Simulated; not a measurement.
Single-point calculation of W3O

The run: single-point calculation of W3O (8 atoms in the cell). Method and program: DFT PBE, scalar-relativistic, plane waves, PAW, no spin polarisation.

The structure derives from a Materials Project entry. It belongs to a series of runs on one base structure; here: all atoms moved at random, sigma 0.05 A a component. Figures and captions count atoms from 1; the log counts them from 0 in places.

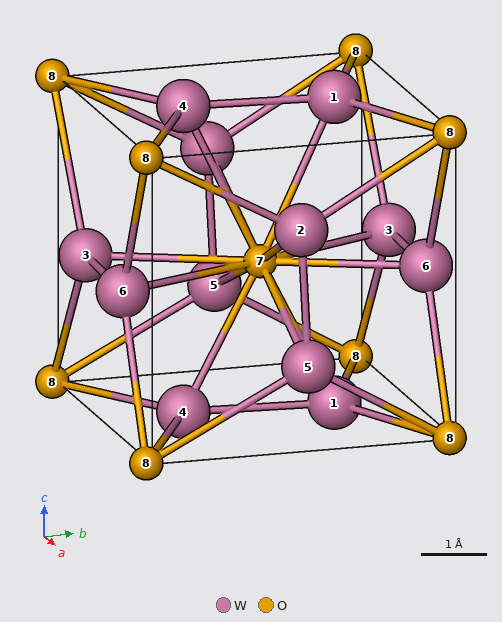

Figure 1. The structure as given in the input (ball-and-stick view of the cell of the calculation, seen slightly off an axis; atoms are numbered from 1 in the order of the input).

Input file:
```yaml
crystal:
  lattice:
    - [4.8845028662, 0.0, 0.0]
    - [0.0, 4.8845028662, 0.0]
    - [0.0, 0.0, 4.8845028662]
  atoms:
    - { symbol: W, position: [0.5086649064, 0.752108176, 0.0077379936] }
    - { symbol: W, position: [0.0015431436, 0.4904367216, 0.7255146576] }
    - { symbol: W, position: [0.2557747626, 0.0102472788, 0.4836961146] }
    - { symbol: W, position: [0.495187012, 0.2586046665, 0.0153171029] }
    - { symbol: W, position: [-0.0254990389, 0.5223186172, 0.2695628882] }
    - { symbol: W, position: [0.7512526958, -0.0206962625, 0.501450221] }
    - { symbol: O, position: [0.5142415063, 0.5064772629, 0.4926165731] }
    - { symbol: O, position: [-0.0011649877, -0.0194964604, 0.004104449] }
basis:
  ecutwfc: 420
kpoints:
  mp_grid: { grid: [8, 8, 8] }
hamiltonian:
  xc: pbe
scf:
  occupations: { method: gaussian, width: 0.15 }
output:
  forces: true
  stress: true
  eigenvalues: true
```

Run as:
```bash
dft run input.yaml --threads 2 --pin off --max-ram 5120MiB --backend cpu --events-out ev --progress --plain --runs-dir out
```

Log:
```
Engine: dft, x86_64-unknown-linux-gnu
Pseudopotentials: kind: paw
Pseudopotential: W, paw, valence charge 14, recommended cutoff 420 eV (normal), W.paw
Pseudopotential: O, paw, valence charge 6, recommended cutoff 420 eV (normal), O.paw
Functional definition: PBE
  parameter kappa = 0.804
  parameter beta = 0.06672455060314922
  exchange = pbe_x(kappa = kappa, mu = beta*pi^2/3)
  correlation = pbe_c(beta = beta)
Crystal: 8 atoms, lattice volume = 116.536 Å³
Basis set: ecut = 420 eV, 2301 PW (Γ), exchange–correlation on 72×72×72 points (8 copies of the dense FFT grid, shifted against one another)
Bands: 58, of which v1, the nominal top of the filled ones, is band 48 counted from 1 (47 counted from 0)
Symmetry: 1 space group operations
Space group: P1 (ITA 1), of the structure as read, at distance tolerance 4.9e-5 Å
k-points: 260 of 512 (time reversal used)
Non-local potential: W, projectors of the file, l = 0: 3, l = 1: 2, l = 2: 2, l = 3: 1
Non-local potential: O, projectors of the file, l = 0: 2, l = 1: 2, l = 2: 1
PAW form: soft (Blöchl's): semilocal exchange-correlation on the pseudo side does not see the compensation charge
PAW one-centre angular grid: W, 590 points (default); XC on 64 Gauss nodes
PAW one-centre angular grid: O, 110 points (default); XC on 64 Gauss nodes
Initial density: superposition of atomic densities (neutral atoms: chi_scale 0, normalization atom), corrected by the library's trained network
Initial wavefunctions: pseudopotential atomic-orbital guess
Functional: x = pbe(κ = 0.804, μ = 0.2195149727645171), c = pbe(β = 0.06672455060314922)
SCF iter   1: F=—  HF=-63431.608600 eV  |F-HF|=—  |Δ(HF+E_count)|=         —  Δρ=1.30e-2  dr2=1.63e-1  ethr=1.77e-3  ⟨swp⟩=4.3  Hψ=56127  notcnv=0
preconditioner: auto → Kerker (q_TF=auto, 2.642 Å⁻¹)  [metal: Δε(μ)=0.001 eV  Ē_g=6.274 eV  σ=0.150 eV  W_gap=0.01  n_scr=32 (ndim 8)  ℏωp=23.8 eV  f_vac=0.000  D(μ)=6.49/eV (n_scr^D=80)]
SCF iter   2: F=—  HF=-63431.584065 eV  |F-HF|=—  |Δ(HF+E_count)|=   2.45e-2  Δρ=6.60e-3  dr2=4.39e-2  ethr=1.70e-4  ⟨swp⟩=1.0  Hψ=17420  notcnv=0
SCF iter   3: F=—  HF=-63431.575931 eV  |F-HF|=—  |Δ(HF+E_count)|=   8.13e-3  Δρ=1.07e-3  dr2=1.35e-3  ethr=4.58e-5  ⟨swp⟩=2.0  Hψ=20425  notcnv=0
SCF iter   4: F=—  HF=-63431.575826 eV  |F-HF|=—  |Δ(HF+E_count)|=   1.05e-4  Δρ=1.73e-4  dr2=4.63e-5  ethr=1.41e-6  ⟨swp⟩=2.1  Hψ=19108  notcnv=0
SCF iter   5: F=—  HF=-63431.575813 eV  |F-HF|=—  |Δ(HF+E_count)|=   1.22e-5  Δρ=4.42e-5  dr2=3.46e-6  ethr=4.83e-8  ⟨swp⟩=2.3  Hψ=22541  notcnv=0
SCF iter   6: F=-63431.575813 eV  HF=-63431.575813 eV  |F-HF|=2.78e-8  |Δ(HF+E_count)|=   4.65e-7  Δρ=8.29e-6  dr2=8.27e-8  ethr=1.04e-10  ⟨swp⟩=9.3  Hψ=71337  notcnv=0
SCF 1 converged in 6 iterations: F = -63431.575813 eV  dr2 = 8.27e-8
  greatest PAW one-centre occupation: 1.000 electrons in one spin orbital (limit 2), on the W atom at site 2 (counted from 0), in its partial waves of l = 0
SCF converged after 6 iterations
Free energy (F): -63431.575813 eV
Harris-Foulkes:  -63431.575813 eV  (|F-HF|=2.78e-8)
Internal energy: -63431.500050 eV  (E = F + TS)
E sigma→0 (E₀):  -63431.537932 eV
Entropy (-TS):   -0.075762 eV (-9.470 meV/atom)
Fermi energy:    19.335902 eV
--- Per-component energies (eV) ---
  E_band       = -639.093637
  E_kinetic    = 3041.088720
  E_local      = -4623.359622  (includes V_loc(G=0)·N_el)
  E_nonlocal   = 110.719083
  E_hartree    = 1632.752867
  E_xc         = -1743.168502
  E_vxc        = -1613.399363  (∫ρ·V_xc dr)
  E_paw        = -51689.997453  (= ΣΔE_a)
  E_vpaw       = -819.654130  (= ΣTr[D̂ρ^β])
  E_aug_tail   = 0.003986  (compensation charges beyond the density's cutoff)
  E_ewald      = -10159.539129
  E_smearing   = -0.075762  (= −TS)
  E_closure    = 0.000000  (closes the sum)
  Σ components = -63431.575813   (vs F -63431.575813, Δ=0.00e0)
--- Forces (eV/Å), atoms counted from 1 ---
  atom   1  W     -0.32568074     0.60748061    -0.52037486
  atom   2  W      0.42544510    -0.62374231     4.51719112
  atom   3  W     -0.33012780     0.27607558     0.21965420
  atom   4  W     -0.35378777    -0.46407344    -0.21585539
  atom   5  W      0.40390959    -0.07156353    -4.54242133
  atom   6  W     -0.06690467     0.62326138     0.61175400
  atom   7  O      0.32485958     0.15187928    -0.29051496
  atom   8  O     -0.07765344    -0.49932785     0.22058342
  max |Σ_I F_I| component: 5.99e-5 eV/Å
--- Stress (GPa, compression-positive) ---
        4.763957      -2.462552       1.445710
       -2.462551       0.875975       0.050195
        1.445711       0.050196       5.773743
  P = ⅓ Tr σ = 3.8046 GPa (38.046 kbar)
--- Band table (eV; the first three rows and the last of 260) ---
  k-point 0: bands = ["-54.8465", "-54.7849", "-54.7799", "-54.5839", "-54.5674", "-54.4723", "-20.4781", "-20.2675", "-20.1066", "-19.4155", "-19.3277", "-19.2793", "-18.9100", "-18.8920", "-18.8706", "-18.8312", "-18.7893", "-18.7543", "-18.7129", "-18.6868", "-18.6247", "-17.9264", "-17.8726", "-17.6375", "0.3073", "0.5949", "12.2968", "13.1159", "13.1749", "13.2407", "13.4135", "13.4940", "13.5802", "13.9928", "14.2221", "15.2512", "15.3424", "15.3902", "15.5888", "16.5144", "17.5380", "17.5645", "17.6489", "17.7626", "18.2667", "18.6352", "19.3690", "19.4705", "19.5204", "20.4842", "20.6304", "20.6936", "21.3758", "21.7602", "21.7750", "22.4742", "22.6907", "22.8326"]
  k-point 1: bands = ["-54.8433", "-54.7847", "-54.7783", "-54.5838", "-54.5676", "-54.4776", "-20.4265", "-20.2642", "-20.1102", "-19.4143", "-19.3090", "-19.2739", "-18.9363", "-18.8933", "-18.8604", "-18.8372", "-18.7852", "-18.7466", "-18.7158", "-18.6916", "-18.6273", "-17.9265", "-17.8729", "-17.7116", "0.3180", "0.5977", "12.1255", "13.1378", "13.1862", "13.2604", "13.4885", "13.6092", "13.6829", "13.9818", "14.4720", "15.2325", "15.3050", "15.4206", "15.7203", "16.5632", "17.4090", "17.5226", "17.5880", "17.7260", "18.2263", "18.6659", "19.2492", "19.4560", "19.5608", "20.5443", "20.6643", "20.7233", "21.2852", "21.6341", "21.7325", "22.1493", "22.4442", "22.9075"]
  k-point 2: bands = ["-54.8352", "-54.7881", "-54.7701", "-54.5834", "-54.5679", "-54.4912", "-20.3059", "-20.2508", "-20.1060", "-19.4132", "-19.2672", "-19.2493", "-18.9747", "-18.9114", "-18.8652", "-18.8381", "-18.7669", "-18.7498", "-18.7194", "-18.6961", "-18.6316", "-17.9270", "-17.9051", "-17.8723", "0.3435", "0.6051", "11.8894", "12.9347", "13.1805", "13.3597", "13.6081", "13.7081", "14.0622", "14.3021", "14.8814", "15.2105", "15.2995", "15.5381", "16.2070", "16.6925", "17.1104", "17.2983", "17.5001", "17.5826", "17.8397", "18.7577", "19.0479", "19.4960", "19.6489", "20.5682", "20.7023", "20.8649", "21.1104", "21.4553", "21.6494", "21.7502", "22.1431", "22.6410"]
  k-point 259: bands = ["-54.7683", "-54.7108", "-54.7020", "-54.6810", "-54.6649", "-54.5134", "-19.9979", "-19.3112", "-19.2854", "-19.2619", "-19.2555", "-19.1664", "-19.1112", "-18.9981", "-18.9658", "-18.9001", "-18.8741", "-18.8385", "-18.7907", "-18.7456", "-18.7332", "-18.7280", "-18.6338", "-18.2036", "0.4690", "0.6828", "12.9904", "13.1181", "13.2089", "13.4012", "13.4970", "13.5682", "15.3230", "15.4964", "15.8116", "16.0531", "16.2472", "16.2928", "17.2051", "17.4522", "17.6285", "17.7472", "17.9127", "18.0279", "18.2898", "18.3004", "18.5027", "18.9187", "19.0168", "19.1117", "19.9319", "19.9795", "20.0861", "20.1647", "20.2083", "20.6745", "21.5437", "21.7153"]
```

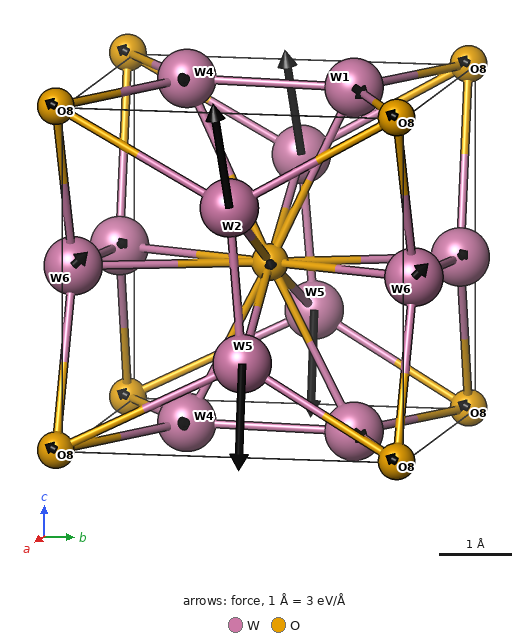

Figure 2. Forces on the atoms as black arrows (ball-and-stick view of the cell of the calculation, seen slightly off an axis; atoms are numbered from 1 in the order of the input). The largest act on W2 (4.58 eV/Å); W5 (4.56 eV/Å). The geometry is not a stationary point of this energy.

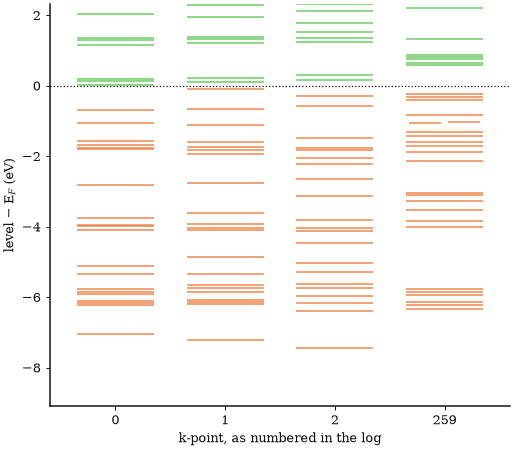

Figure 3. Kohn–Sham levels near the Fermi level (dotted) at the few k-points that the log prints; levels within 0.02 eV of each other stand side by side. The system is metallic on the full mesh.

Key numbers:

| quantity | value |
| --- | --- |
| outcome | converged |
| space group (tolerance 0.01 Å) | P1 (1) |
| electrons treated | 96 |
| free energy | −63431.5758 eV |
| Fermi energy | 19.336 eV |
| gap on the k-point mesh | none (metallic) |
| pressure | 3.80 GPa |
| largest force (length of the vector) | 4.580 eV/Å |
| hardware | 2 threads of AMD EPYC (Zen 3), 192 GiB of memory available, shared host |
| wall time | 79 s (CPU time 2.6 min) |
| peak memory | 1.3 GiB |

Spin–orbit coupling is left out, which matters for W.
